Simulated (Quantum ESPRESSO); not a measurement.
# Near-edge structure at the In K edge of In (I4/mmm)

Aim: the near-edge shape at the In K edge of In (I4/mmm), and what the core hole does to it.

Main program and level: Quantum ESPRESSO 7.5; X-ray absorption near-edge structure, plane-wave PAW LDA, one-electron final states by a Lanczos continued fraction.

## (1) The structure

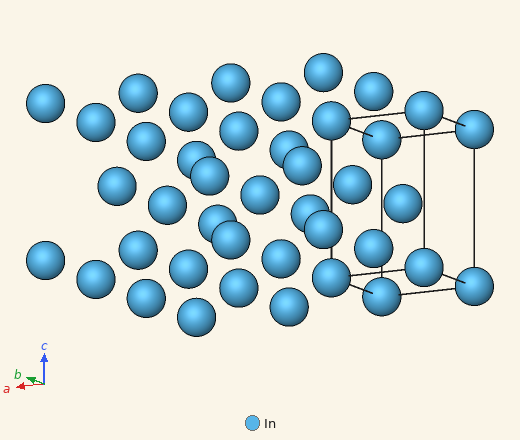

The cell as given, from a free direction (indium blue). 3×3×1 cells are drawn. This picture shows the conventional cell, with its axes. Some periodic images of atoms are drawn too.

Coordinates:

```cif
data_structure
_symmetry_space_group_name_H-M 'I4/mmm'
_symmetry_Int_Tables_number 139
_cell_length_a 3.2509
_cell_length_b 3.2509
_cell_length_c 4.9474
_cell_angle_alpha 90.000
_cell_angle_beta 90.000
_cell_angle_gamma 90.000
_cell_volume 52.29
loop_
_atom_site_label
_atom_site_type_symbol
_atom_site_symmetry_multiplicity
_atom_site_Wyckoff_symbol
_atom_site_fract_x
_atom_site_fract_y
_atom_site_fract_z
_atom_site_occupancy
In1 In 2 a 0.00000 0.00000 0.00000 1
```

## (2) The field without a hole

The ground state comes first: it tells whether the system has a gap, which decides how the excited electron is treated.

The PAW data sets are made with ld1.x, with reconstruction data.

File scf.in:

```
&control
   calculation='scf', prefix='x', pseudo_dir='../pp', outdir='tmp', tprnfor=.true.
/
&system
   ibrav=0, nat=1, ntyp=1, nbnd=11
   ecutwfc=41, ecutrho=240
   occupations='smearing', smearing='mv', degauss=0.015
/
&electrons
   conv_thr=1.0e-08, electron_maxstep=120
   mixing_beta=0.5
/
ATOMIC_SPECIES
In3 1.0 In.lda-dn-kjpaw.UPF
CELL_PARAMETERS angstrom
  -1.62547000 1.62547000 2.47370000
  1.62547000 -1.62547000 2.47370000
  1.62547000 1.62547000 -2.47370000
ATOMIC_POSITIONS crystal
In3  0.00000000 0.00000000 0.00000000
K_POINTS automatic
11 11 11 0 0 0
```

Command:

```sh
> OMP_NUM_THREADS=1 mpirun --oversubscribe --bind-to none -np 4 pw.x -nk 4 -in scf.in > scf.out
```

Log:

```text
     [... banner and references ...]
using ibrav=0 with symmetry is DISCOURAGED, use correct ibrav instead

     G-vector sticks info
     --------------------

     Using Slab Decomposition

     bravais-lattice index     =            0
     lattice parameter (alat)  =       6.3814  a.u.
     unit-cell volume          =     176.4256 (a.u.)^3
     number of atoms/cell      =            1
     number of atomic types    =            1
     number of electrons       =        13.00
     number of Kohn-Sham states=           11
     kinetic-energy cutoff     =      41.0000  Ry
     charge density cutoff     =     240.0000  Ry
     scf convergence threshold =      1.0E-08
     mixing beta               =       0.5000
     number of iterations used =            8  plain     mixing
     Exchange-correlation= SLA  PZ   NOGX NOGC
                           (   1   1   0   0   0   0   0)

     celldm(1)=   6.381428  celldm(2)=   0.000000  celldm(3)=   0.000000
     celldm(4)=   0.000000  celldm(5)=   0.000000  celldm(6)=   0.000000

     crystal axes: (cart. coord. in units of alat)
               a(1) = (  -0.481349   0.481349   0.732534 )
               a(2) = (   0.481349  -0.481349   0.732534 )
               a(3) = (   0.481349   0.481349  -0.732534 )

     reciprocal axes: (cart. coord. in units 2 pi/alat)
               b(1) = (  0.000000  1.038748  0.682562 )
               b(2) = (  1.038748  0.000000  0.682562 )
               b(3) = (  1.038748  1.038748  0.000000 )

     PseudoPot. #1 for In:     Pseudo is Projector augmented-wave + core cor, Zval = 13.0

     atomic species   valence    mass     pseudopotential
     In3              13.00     1.00000     In( 1.00)

     16 Sym. Ops., with inversion, found

   Cartesian axes

     site n.     atom                  positions (alat units)
         1        In3    tau(   1) = (   0.0000000   0.0000000   0.0000000  )

     number of k points=   126  Marzari-Vanderbilt smearing, width (Ry)=  0.0150

     Number of k-points >= 100: set verbosity='high' to print them.

     Dense  grid:    11099 G-vectors     FFT dimensions: (  32,  32,  32)

     Smooth grid:     6195 G-vectors     FFT dimensions: (  27,  27,  27)

     Initial potential from superposition of free atoms

     starting charge      12.9973, renormalised to      13.0000
     Starting wfcs are    9 randomized atomic wfcs +    2 random wfcs
     Checking if some PAW data can be deallocated...

     per-process dynamical memory:    18.6 Mb

     Self-consistent Calculation

     iteration #  1     ecut=    41.00 Ry     beta= 0.50
     Davidson diagonalization with overlap
     ethr =  1.00E-02,  avg # of iterations =  4.6

     Threshold (ethr) on eigenvalues was too large:
     Diagonalizing with lowered threshold

     Davidson diagonalization with overlap
     ethr =  4.81E-05,  avg # of iterations =  4.1

     total energy              =    -400.33795654 Ry
     estimated scf accuracy    <       0.00609233 Ry

     iteration #  2     ecut=    41.00 Ry     beta= 0.50
     Davidson diagonalization with overlap
     ethr =  4.69E-05,  avg # of iterations =  2.0

     total energy              =    -400.33875956 Ry
     estimated scf accuracy    <       0.00048081 Ry

     iteration #  3     ecut=    41.00 Ry     beta= 0.50
     Davidson diagonalization with overlap
     ethr =  3.70E-06,  avg # of iterations =  2.6

     total energy              =    -400.33877323 Ry
     estimated scf accuracy    <       0.00006987 Ry

     iteration #  4     ecut=    41.00 Ry     beta= 0.50
     Davidson diagonalization with overlap
     c_bands:  1 eigenvalues not converged
     ethr =  5.37E-07,  avg # of iterations =  2.1

     total energy              =    -400.33877999 Ry
     estimated scf accuracy    <       0.00000043 Ry

     iteration #  5     ecut=    41.00 Ry     beta= 0.50
     Davidson diagonalization with overlap
     ethr =  3.34E-09,  avg # of iterations =  4.5

     total energy              =    -400.33878068 Ry
     estimated scf accuracy    <       0.00000042 Ry

     iteration #  6     ecut=    41.00 Ry     beta= 0.50
     Davidson diagonalization with overlap
     ethr =  3.24E-09,  avg # of iterations =  2.0

     End of self-consistent calculation

     Number of k-points >= 100: set verbosity='high' to print the bands.

     the Fermi energy is     9.9819 ev

!    total energy              =    -400.33878075 Ry
     total all-electron energy =    -11753.116841 Ry
     estimated scf accuracy    <          4.1E-10 Ry
     smearing contrib. (-TS)   =      -0.00003462 Ry
     internal energy E=F+TS    =    -400.33874614 Ry

     The total energy is F=E-TS. E is the sum of the following terms:
     one-electron contribution =     -34.37941971 Ry
     hartree contribution      =      29.45137720 Ry
     xc contribution           =     -45.46161788 Ry
     ewald contribution        =     -87.01998028 Ry
     one-center paw contrib.   =    -262.92910546 Ry

     convergence has been achieved in   6 iterations

     Forces acting on atoms (cartesian axes, Ry/au):

     atom    1 type  1   force =     0.00000000    0.00000000    0.00000000

     Total force =     0.000000     Total SCF correction =     0.000000

     XML data file, charge density, pseudopotentials, collected wavefunctions

=------------------------------------------------------------------------------=
   JOB DONE.
=------------------------------------------------------------------------------=
```

The job ended after 4.5 s (4 MPI ranks of Intel Xeon Platinum 8488C (Sapphire Rapids), shared host; peak memory 0.07 GiB).

Absorbing atoms carry a label of their own (element plus a letter or digit), as the spectrum program needs them as separate species.

The mesh shows no gap, so the system is treated as a metal and the core electron is put at the Fermi level (neutral cell).

## (3) Spectrum without a core hole, In atom 1

Without a hole the spectrum is the empty density of states of the right symmetry on the absorber, weighted by matrix elements. It needs only the small cell and serves as the baseline.

The absorber has 4 In at 3.25 Å and 8 In at 3.38 Å (distorted cuboctahedral, site symmetry 4/mmm).

File xspectra.in:

```
&input_xspectra
   calculation='xanes_dipole', edge='K'
   prefix='x', outdir='tmp', xiabs=1, xe0=9.9819
   xonly_plot=.false., x_save_file='xanes.sav'
   xniter=3000, xcheck_conv=20, xerror=0.005
   xcoordcrys=.false., xepsilon(1)=1, xepsilon(2)=0, xepsilon(3)=0
/
&plot
   xnepoint=501, xemin=-10, xemax=70, terminator=.true., cut_occ_states=.true.
   xgamma=0.4
/
&pseudos
   filecore='../In.wfc'
/
&cut_occ
   cut_desmooth=0.1, cut_stepl=0.05, cut_stepu=0.05, cut_ierror=1e-5
/
10 10 10 0 0 0
```

Command:

```sh
> OMP_NUM_THREADS=1 mpirun --oversubscribe --bind-to none -np 4 xspectra.x -nk 4 -in xspectra.in > xspectra.out
```

Log:

```text
     [... banner and references ...]
Reading input_file

     calculation: xanes_dipole

     xepsilon  [cartesian coordinates]:   1.000000   0.000000   0.000000

     xonly_plot: FALSE
        => complete calculation: Lanczos + spectrum plot

     filecore (core-wavefunction file): ../In.wfc

     main plot parameters:
        cut_occ_states: TRUE
        gamma_mode:  constant
        -> using xgamma [eV]:  0.40
        xemin [eV]: -10.00
        xemax [eV]:  70.00
        xnepoint:  501
        xe0 [eV]:   9.981900 (energy zero read in input file)

[...]
x_save_file name:
     ->  xanes.sav
     x_save_file version:  2

     ... End STEP 1 ...

     ... Begin STEP 2 ...

     The spectrum is calculated using the following parameters:
        xe0 [eV]:    9.9819
        the occupied states are elimintate from the spectrum
        xemin [eV]: -10.00
        xemax [eV]:  70.00
        xnepoint:  501
        constant broadening parameter [eV]:    0.400
        Core level energy [eV]: -0.2794E+05
         (from electron binding energy of neutral atoms in X-ray data booklet)

     Cross-section successfully written in xanes.dat

     ... End STEP 2 ...

                                END JOB XSpectra
```

It took 56 s on 4 MPI ranks; peak memory 0.11 GiB; 3.7 min of CPU time.

The core hole lives too briefly for so narrow a line (tabulated full width 7.9 eV). The run keeps xgamma small, and the tables are broadened afterwards: Lorentzian half width 3.96 eV (not a setting of the program: the run's 0.4 eV curve was folded afterwards with a further Lorentzian).

The In K spectrum, In atom 1, no core hole (energy from the energy zero of the input (xe0, at the border of filled and empty states); intensity scaled to a mean of 1 over the first 20 eV; folded afterwards to Lorentzian half width 3.96 eV; the points at xe0, where the cut of filled states can leave a spike, are interpolated; polarised curves are means over the symmetry-equivalent atoms):

```
E (eV)  isotropic  ε ⊥ c  ε ∥ c
  -2.0       0.42   0.42   0.44
  -0.5       0.57   0.56   0.59
   1.0       0.74   0.72   0.77
   2.5       0.90   0.89   0.93
   4.0       1.03   1.02   1.06
   5.5       1.11   1.10   1.13
   7.0       1.13   1.13   1.13
   8.5       1.11   1.11   1.09
  10.0       1.06   1.07   1.03
  11.5       1.00   1.02   0.98
  13.0       0.96   0.97   0.95
  14.5       0.95   0.94   0.96
  16.0       0.97   0.95   0.99
  17.5       1.01   0.99   1.04
  19.0       1.07   1.06   1.10
  20.5       1.14   1.12   1.17
  22.0       1.19   1.18   1.21
  23.5       1.21   1.22   1.20
  25.0       1.19   1.21   1.16
  26.5       1.15   1.18   1.11
  28.0       1.12   1.13   1.10
  29.5       1.10   1.09   1.10
  31.0       1.09   1.09   1.10
```

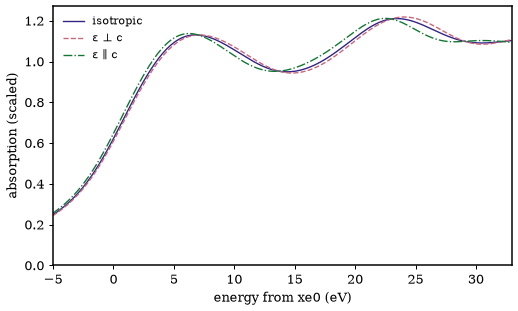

The In K edge, In atom 1, no core hole: main maxima at 6.8 and 23.4 eV.

Main maxima below 30 eV (height): 6.8 eV (1.13) and 23.4 eV (1.21). A K edge sees empty p states on the absorber.

## (4) Reference energy of the supercell

The photon energy needs a difference of total energies, so the cell and mesh of the coming hole run are first run without a hole.

File scf.in:

```
&control
   calculation='scf', prefix='x', pseudo_dir='../pp', outdir='tmp', tprnfor=.true.
/
&system
   ibrav=0, nat=6, ntyp=1, nbnd=48
   ecutwfc=41, ecutrho=240
   occupations='smearing', smearing='mv', degauss=0.015
/
&electrons
   conv_thr=6.0e-08, electron_maxstep=120
   mixing_beta=0.5
/
ATOMIC_SPECIES
In 1.0 In.lda-dn-kjpaw.UPF
CELL_PARAMETERS angstrom
  -4.87641000 1.62547000 2.47370000
  -4.87641000 -1.62547000 -2.47370000
  0.00000000 -3.25094000 4.94740000
ATOMIC_POSITIONS crystal
In   0.00000000 0.00000000 0.00000000
In   0.16666667 0.16666667 0.50000000
In   0.33333333 0.33333333 0.00000000
In   0.50000000 0.50000000 0.50000000
In   0.66666667 0.66666667 0.00000000
In   0.83333333 0.83333333 0.50000000
K_POINTS automatic
5 5 5 0 0 0
```

Command:

```sh
> OMP_NUM_THREADS=1 mpirun --oversubscribe --bind-to none -np 4 pw.x -nk 4 -in scf.in > scf.out
```

Log:

```text
     [... banner and references ...]
[banner, memory and clock lines left out]
Found identity + (  0.1667  0.1667 -0.5000) symmetry
     This is a supercell, fractional translations are disabled
     using ibrav=0 with symmetry is DISCOURAGED, use correct ibrav instead

     G-vector sticks info

     bravais-lattice index     =            0
     lattice parameter (alat)  =      10.7798  a.u.
     unit-cell volume          =    1058.5534 (a.u.)^3
[...]
atom    3 type  1   force =    -0.00001522    0.00000000    0.00000000
     atom    4 type  1   force =     0.00000000    0.00000000    0.00000000
     atom    5 type  1   force =     0.00001522   -0.00000000    0.00000000
     atom    6 type  1   force =    -0.00000939   -0.00000000   -0.00000000

     Total force =     0.000025     Total SCF correction =     0.000041
     SCF correction compared to forces is large: reduce conv_thr to get better values

     XML data file, charge density, pseudopotentials, collected wavefunctions
[key lines of the parts left out:]
!    total energy              =   -2402.03684792 Ry
the Fermi energy is    10.0696 ev
convergence has been achieved in   7 iterations
```

It took 35 s on 4 MPI ranks; peak memory 0.17 GiB.

Reference energy: -959455.863 eV with the cores included.

## (5) The atom with a core hole

The frozen core must hold the hole, so the absorber gets a data set of its own.

File In.lda-dn-kjpaw-1sch.ld1.in:

```
&input
   title='In', zed=49., rel=1, iswitch=3, dft='PZ',
   config='1s1 2s2 2p6 3s2 3p6 3d10 4s2 4p6 5s2 5p2 4d10'
/
&inputp
   file_pseudopw='In.lda-dn-kjpaw-1sch.UPF', author='',
   lpaw=.true.,
   pseudotype=3,
   lloc=-1,
   rcloc=1.9,
   which_augfun='PSQ',
   rmatch_augfun_nc=.true.,
   nlcc=.true.,
   new_core_ps=.true.,
   rcore=1.2,
   tm=.true.,
   zval=14,
   lgipaw_reconstruction=.true., use_paw_as_gipaw=.true.
/
6
5S  1  0  2.00  0.00  1.80  2.00  0.0
5S  1  0  0.00  3.00  1.80  2.00  0.0
5P  2  1  2.00  0.00  1.90  2.50  0.0
5P  2  1  0.00  6.00  1.90  2.50  0.0
4D  3  2  10.00  0.00  1.40  1.70  0.0
4D  3  2  0.00  5.00  1.40  1.70  0.0
```

Command:

```sh
> ld1.x < In.lda-dn-kjpaw-1sch.ld1.in > In.lda-dn-kjpaw-1sch.ld1.out
```

Log:

```text
     [... banner and references ...]
PAW data will be used for GIPAW calculation
     --------------------------- All-electron run ----------------------------

     In
     scalar relativistic calculation

     atomic number is 49.00
     dft =PZ   lsd =0 sic =0 latt =0  beta=0.20 tr2=1.0E-14
     Exchange-correlation= PZ
                           (   1   1   0   0   0   0   0)
     mesh =1241 r(mesh) = 100.30140 a.u. xmin = -7.00 dx = 0.01250
     1 Ry =  13.60569312 eV, c = 137.03599908

     n l     nl                  e(Ry)          e(Ha)          e(eV)
     1 0     1S 1( 1.00)     -2084.6193     -1042.3097    -28362.6907
     2 0     2S 1( 2.00)      -317.4475      -158.7237     -4319.0931
     2 1     2P 1( 6.00)      -288.3045      -144.1523     -3922.5831
[...]
3 2     3D 1(10.00)       -34.9086       -17.4543      -474.9561
[...]
4 2     4D 1(10.00)        -1.9202        -0.9601       -26.1251

     final scf error:  7.3E-15 reached in  46 iterations

     Etot =   -9693.024260 Ry,   -4846.512130 Ha, -131880.313521 eV

     Ekin =   10032.234067 Ry,    5016.117034 Ha,  136495.498059 eV
     Encl =  -23921.665279 Ry,  -11960.832639 Ha, -325470.836777 eV
     Eh   =    4475.232259 Ry,    2237.616130 Ha,   60888.636773 eV
     Exc  =    -278.825308 Ry,    -139.412654 Ha,   -3793.611577 eV

     normalization and overlap integrals

     s(1S/1S) =  1.000000  <r> =   0.0295  <r2> =    0.0012  r(max) =   0.0192
     s(1S/2S) = -0.012882
     s(1S/3S) = -0.005388
     s(1S/4S) = -0.002409
[...]
s(2S/2S) =  1.000000  <r> =   0.1268  <r2> =    0.0189  r(max) =   0.1076
[...]
s(2P/2P) =  1.000000  <r> =   0.1099  <r2> =    0.0147  r(max) =   0.0849
[...]
Encl =  -23921.665279 Ry,  -11960.832639 Ha, -325470.836777 eV
     Eh   =    4475.232259 Ry,    2237.616130 Ha,   60888.636773 eV
     Exc  =    -278.825308 Ry,    -139.412654 Ha,   -3793.611577 eV

     normalization and overlap integrals

[...]
s(3S/5S) = -0.000299
[...]
s(3P/5P) = -0.000195
     s(3D/3D) =  1.000000  <r> =   0.3146  <r2> =    0.1175  r(max) =   0.2517
     s(3D/4D) = -0.000526
     s(4S/4S) =  1.000000  <r> =   0.8239  <r2> =    0.7687  r(max) =   0.7469
     s(4S/5S) = -0.000186
     s(4P/4P) =  1.000000  <r> =   0.8868  <r2> =    0.8996  r(max) =   0.7852
     s(4P/5P) = -0.000119
     s(5S/5S) =  1.000000  <r> =   2.4028  <r2> =    6.6024  r(max) =   2.0303
     s(5P/5P) =  1.000000  <r> =   3.2180  <r2> =   12.1293  r(max) =   2.5426
     s(4D/4D) =  1.000000  <r> =   1.0989  <r2> =    1.4388  r(max) =   0.8897

     ------------------------ End of All-electron run ------------------------

     ---------------------- Testing the pseudopotential ----------------------

     In
     scalar relativistic calculation

     atomic number is 49.00   valence charge is 14.00
     dft = SLA  PZ   NOGX NOGC   lsd =0 sic =0 latt =0  beta=0.20 tr2=1.0E-14
     mesh =1241 r(mesh) = 100.30140 xmin = -7.00 dx = 0.01250

     n l     nl             e AE (Ry)        e PS (Ry)    De AE-PS (Ry)
     1 0     5S   1( 2.00)       -0.78260       -0.78260        0.00000
     2 1     5P   1( 2.00)       -0.28622       -0.28622        0.00000
     3 2     4D   1(10.00)       -1.92016       -1.92016        0.00000

     eps = 6.2E-16  iter =  4

     Etot =   -9693.024260 Ry,   -4846.512130 Ha, -131880.313521 eV
     Etotps =  -391.239720 Ry,    -195.619860 Ha,   -5323.087568 eV

     Ekin =     258.038315 Ry,     129.019158 Ha,    3510.790128 eV
     Encl =    -491.358743 Ry,    -245.679371 Ha,   -6685.276270 eV
     Ehrt =     120.906007 Ry,      60.453004 Ha,    1645.010031 eV
     Ecxc =    -278.825299 Ry,    -139.412650 Ha,   -3793.611457 eV
     (Ecc =     -23.858542 Ry,     -11.929271 Ha,    -324.612007 eV)

     ---------------------- End of pseudopotential test ----------------------
```

Run time: 1 s. Hardware: 1 MPI rank; peak memory 0.13 GiB.

Removing the core electron and adding it to the valence shell costs the free atom 28025.9 eV.

(Part 1 of 4 ends here.)

[Banner, clock and machine lines of the logs are left out without a mark of their own.]

[Logs are printed without paths, hosts, clocks, repeated set-up lines and the standing remarks that a program may print on its own settings, such as how far it seeks lower states.]

[Hosts, paths, dates, database ids (printed as entryN), source tags and the programs' standing remarks are cut or masked in the printed files.]

[Lists of maxima count a maximum above −3 eV only where it reaches 4 % of the highest in the window and stands out from its surroundings by 2 % of it (1.5 % where it reaches 55 %); shoulders and weaker maxima are passed over, and of the rest the first, up to two pre-edge ones and the few strongest are named.]
